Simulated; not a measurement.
**Single-point calculation, with input and output: C**

The run: single-point calculation of C (R-3m, 2 atoms in the cell). Method and program: DFT PBE+D3(BJ), scalar-relativistic, plane waves, PAW, no spin polarisation.

The structure derives from an entry of the Crystallography Open Database. It belongs to a series of runs on one base structure; here: band edges and mean potential of the bulk.

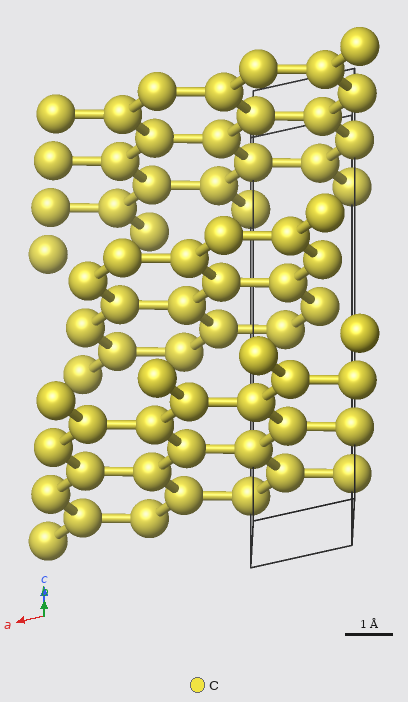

The structure as given in the input (ball-and-stick view of the cell 3 times as large as that of the calculation, set on its symmetry axes, repeated 3 × 3 × 1, seen at an oblique angle). An atom can appear more than once, as a periodic image.

Summary

- outcome: converged
- space group (tolerance 0.01 Å): R-3m (166)
- electrons treated: 8
- free energy: −502.1694 eV
- Fermi energy: 7.006 eV
- gap on the k-point mesh: 0.66 eV
- gap on the band path: 0.00 eV
- pressure: 0.01 GPa
- largest force (length of the vector): 0.001 eV/Å
- hardware: 2 threads of Intel Xeon (Granite Rapids), 192 GiB of memory available, shared host
- wall time: 1.3 s (CPU time 2.2 s)
- peak memory: 0.35 GiB

Input
```yaml
crystal:
  lattice:
    - [1.2325247541, 0.7115984986, 3.3485511667]
    - [-1.2325247541, 0.7115984986, 3.3485511667]
    - [0.0, -1.4231969971, 3.3485511667]
  atoms:
    - { symbol: C, position: [0.1665865322, 0.1665865322, 0.1665865322] }
    - { symbol: C, position: [0.8334134678, 0.8334134678, 0.8334134678] }
basis:
  ecutwfc: 420
kpoints:
  mp_grid: { grid: [12, 12, 12] }
  band_path: { path: [VBM, CBM], npoints: 2 }
hamiltonian:
  xc: pbe
  dispersion: d3bj
scf:
  occupations: { method: gaussian, width: 0.02 }
output:
  forces: true
  stress: true
  eigenvalues: true
```

Command:
```bash
dft run input.yaml --threads 2 --pin off --max-ram 5120MiB --backend cpu --events-out ev --progress --plain --runs-dir out
```

The program's output
```
basis.fft_grid_basis auto: the FFT boxes are laid along the combinations [[1, 0, -1], [0, 1, -1], [0, 0, 1]] of the cell's own vectors, 2.465, 2.465 and 3.638 Å long. The dense box has 18×18×25 points. Along the cell's own vectors, as sized, it would have 25×25×25, 1.93 times as many. Of the 12 symmetry operations that the crystal satisfies within crystal.symmetry.tolerance (time reversal apart; of a slab, those that keep its plane) the dense box along the cell's own vectors carries 12, and the one as laid loses 8 of those. basis.fft_grid_basis: typed keeps the cell's own vectors: state it where this run's energies or levels are differenced outside the engine with another run's, or held beside a run that keeps those vectors.
Engine: dft, x86_64-unknown-linux-gnu
Pseudopotentials: kind: paw
Pseudopotential: C, paw, valence charge 4, recommended cutoff 420 eV (normal), C.paw
Functional definition: PBE
  parameter kappa = 0.804
  parameter beta = 0.06672455060314922
  exchange = pbe_x(kappa = kappa, mu = beta*pi^2/3)
  correlation = pbe_c(beta = beta)
Crystal: 2 atoms, lattice volume = 17.621 Å³
Basis set: ecut = 420 eV, 341 PW (Γ), FFT grids on a1−a3, a2−a3, a3, exchange–correlation on 36×36×50 points (8 copies of the dense FFT grid, shifted against one another)
Bands: 8, of which v1, the nominal top of the filled ones, is band 4 counted from 1 (3 counted from 0)
Symmetry: 12 space group operations
Space group: R-3m (ITA 166), of the structure as read, at distance tolerance 2.6e-5 Å
k-points: 189 of 1728
Non-local potential: C, projectors of the file, l = 0: 2, l = 1: 2, l = 2: 1
PAW form: soft (Blöchl's): semilocal exchange-correlation on the pseudo side does not see the compensation charge
PAW one-centre angular grid: C, 110 points (default); XC on 64 Gauss nodes
Initial density: superposition of atomic densities (neutral atoms: chi_scale 0, normalization atom), corrected by the library's trained network
Initial wavefunctions: pseudopotential atomic-orbital guess
Functional: x = pbe(κ = 0.804, μ = 0.2195149727645171), c = pbe(β = 0.06672455060314922)
SCF iter   1: F=—  HF=-502.168825 eV  |F-HF|=—  |Δ(HF+E_count)|=         —  Δρ=2.35e-3  dr2=7.27e-4  ethr=1.77e-3  ⟨swp⟩=5.0  Hψ=10230  notcnv=0
preconditioner: auto → none  [insulator: Δε(μ)=0.658 eV  Ē_g=18.436 eV  σ=0.020 eV  W_gap=1.00  n_scr=2 (ndim 8)  ℏωp=25.0 eV  f_vac=0.001  D(μ)=0.00/eV (n_scr^D=0)  ε∞_Penn≈2.8]
SCF iter   2: F=—  HF=-502.169318 eV  |F-HF|=—  |Δ(HF+E_count)|=   4.93e-4  Δρ=1.23e-3  dr2=1.89e-4  ethr=9.09e-6  ⟨swp⟩=3.0  Hψ=4474  notcnv=0
SCF iter   3: F=—  HF=-502.169406 eV  |F-HF|=—  |Δ(HF+E_count)|=   8.85e-5  Δρ=2.51e-4  dr2=8.05e-6  ethr=2.36e-6  ⟨swp⟩=2.0  Hψ=2834  notcnv=0
SCF iter   4: F=—  HF=-502.169409 eV  |F-HF|=—  |Δ(HF+E_count)|=   2.30e-6  Δρ=7.61e-5  dr2=4.18e-7  ethr=1.01e-7  ⟨swp⟩=2.3  Hψ=2237  notcnv=0
iter 5 did not close the SCF: its close was put off for the readings that it lacked (scf_convergence_deferred on its scf_iter line)
SCF iter   5: F=-502.169409 eV  HF=-502.169409 eV  |F-HF|=4.19e-10  |Δ(HF+E_count)|=   2.73e-7  Δρ=5.01e-6  dr2=2.54e-9  ethr=5.22e-9  ⟨swp⟩=2.1  Hψ=2136  notcnv=0
SCF iter   6: F=-502.169409 eV  HF=-502.169409 eV  |F-HF|=2.63e-11  |Δ(HF+E_count)|=  9.72e-10  Δρ=4.14e-7  dr2=1.19e-11  ethr=3.17e-11  ⟨swp⟩=2.0  Hψ=4848  notcnv=0
SCF 1 converged in 6 iterations: F = -502.169409 eV  dr2 = 1.19e-11
  greatest PAW one-centre occupation: 0.673 electrons in one spin orbital (limit 2), on the C atom at site 1 (counted from 0), in its partial waves of l = 0
NSCF: frozen V_eff on 32 k-points
NSCF: frozen V_eff on 32 k-points
NSCF: frozen V_eff on 32 k-points
NSCF: frozen V_eff on 20 k-points
NSCF: frozen V_eff on 12 k-points
NSCF: frozen V_eff on 13 k-points
NSCF: frozen V_eff on 12 k-points
NSCF: frozen V_eff on 16 k-points
NSCF: frozen V_eff on 8 k-points
NSCF: frozen V_eff on 6 k-points
NSCF: frozen V_eff on 14 k-points
NSCF: frozen V_eff on 14 k-points
NSCF: frozen V_eff on 14 k-points
NSCF: frozen V_eff on 18 k-points
NSCF: frozen V_eff on 14 k-points
NSCF: frozen V_eff on 8 k-points
NSCF: frozen V_eff on 22 k-points
NSCF: frozen V_eff on 8 k-points
NSCF: frozen V_eff on 6 k-points
NSCF: frozen V_eff on 14 k-points
NSCF: frozen V_eff on 6 k-points
NSCF: frozen V_eff on 14 k-points
NSCF: frozen V_eff on 6 k-points
NSCF: frozen V_eff on 14 k-points
NSCF: frozen V_eff on 6 k-points
NSCF: frozen V_eff on 5 k-points
NSCF: frozen V_eff on 3 k-points
SCF converged after 6 iterations
Free energy (F): -502.169409 eV
Harris-Foulkes:  -502.169409 eV  (|F-HF|=2.63e-11)
Internal energy: -502.169409 eV  (E = F + TS)
E sigma→0 (E₀):  -502.169409 eV
Fermi energy:    7.005665 eV
--- Per-component energies (eV) ---
  E_band       = -16.989128
  E_kinetic    = 181.892422
  E_local      = -304.463687  (includes V_loc(G=0)·N_el)
  E_nonlocal   = 54.610625
  E_hartree    = 91.750555
  E_xc         = -96.041355
  E_vxc        = -118.920623  (∫ρ·V_xc dr)
  E_paw        = -198.689677  (= ΣΔE_a)
  E_vpaw       = -13.609014  (= ΣTr[D̂ρ^β])
  E_aug_tail   = 0.000014  (compensation charges beyond the density's cutoff)
  E_ewald      = -230.914861
  E_disp       = -0.313445  (pairwise vdW)
  E_smearing   = -0.000000  (= −TS)
  E_closure    = -0.000000  (closes the sum)
  Σ components = -502.169409   (vs F -502.169409, Δ=0.00e0)
--- Forces (eV/Å), atoms counted from 1 ---
  atom   1  C      0.00000000    -0.00000000    -0.00053347
  atom   2  C      0.00000000     0.00000000     0.00053347
  max |Σ_I F_I| component: 0.00e0 eV/Å
--- Stress (GPa, compression-positive) ---
        0.004604       0.000000       0.000000
        0.000000       0.004604       0.000000
        0.000000       0.000000       0.015319
  P = ⅓ Tr σ = 0.0082 GPa (0.082 kbar)
--- Band table (eV; the first three rows and the last of 189) ---
  k-point 0: bands = ["-12.6529", "0.4621", "3.9995", "3.9995", "11.3066", "15.3925", "15.3925", "18.3400"]
  k-point 1: bands = ["-12.4852", "0.6320", "3.3482", "3.6627", "11.5446", "15.4750", "16.0858", "17.7660"]
  k-point 2: bands = ["-11.9842", "1.1368", "1.7066", "2.8730", "12.2546", "15.4522", "16.2603", "17.9200"]
  k-point 188: bands = ["-12.3482", "-1.5233", "3.9816", "3.9816", "15.3424", "15.3424", "17.6085", "18.5591"]
```

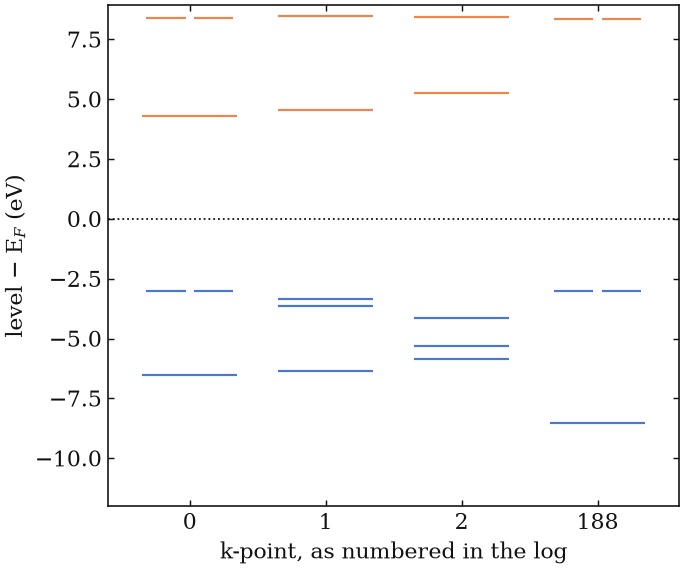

Kohn–Sham levels near the Fermi level (dotted) at the few k-points that the log prints; levels within 0.02 eV of each other stand side by side. Among these points the highest filled and lowest empty levels are 7.31 eV apart; the gap on the full mesh, 0.66 eV, has an edge at a point that isn't printed.
